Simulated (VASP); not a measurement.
# Density of states of Si₃N₄

Si₃N₄ (space group P6₃/m, No. 176), with a = 7.577 Å and c = 2.893 Å. An LDA calculation by VASP (6 × 6 × 14 k-points). The cell was relaxed with LDA. Zero is the top of the valence band.

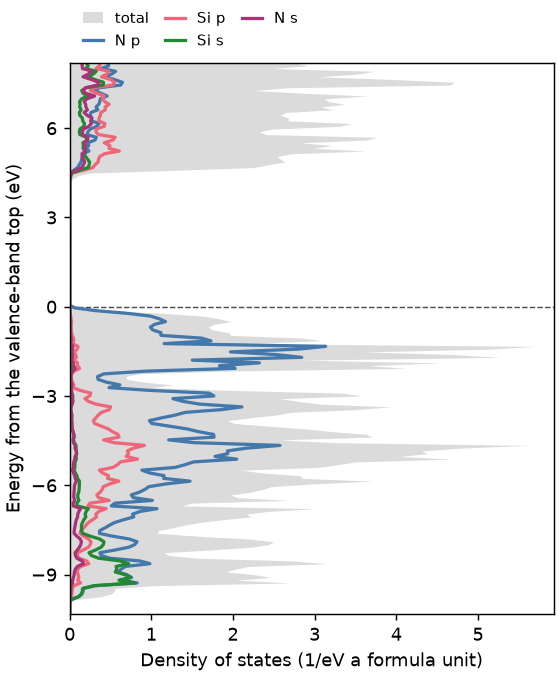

On the mesh of the run the filled and the empty states are 4.20 eV apart. The filled states reach without a break from zero down to about −9.8 eV and hold 24 electrons a formula unit; taken together they are mainly N p (about 45 %). The run's other 8 electrons a formula unit lie deeper. LDA as a rule gives too small a gap, so the measured one is probably larger. Shares are parts of the total, and like the curves by orbital they count only what lies inside spheres round the atoms. Si₃N₄ is reported in other crystal structures too.

Measured cost: 2.5 min on 8 MPI ranks of AMD EPYC 7R43 (Zen 3), shared host (VASP, SCF and DOS, LDA, Si3N4, 14 atoms, k-mesh 6×6×14, cutoff 520 eV).
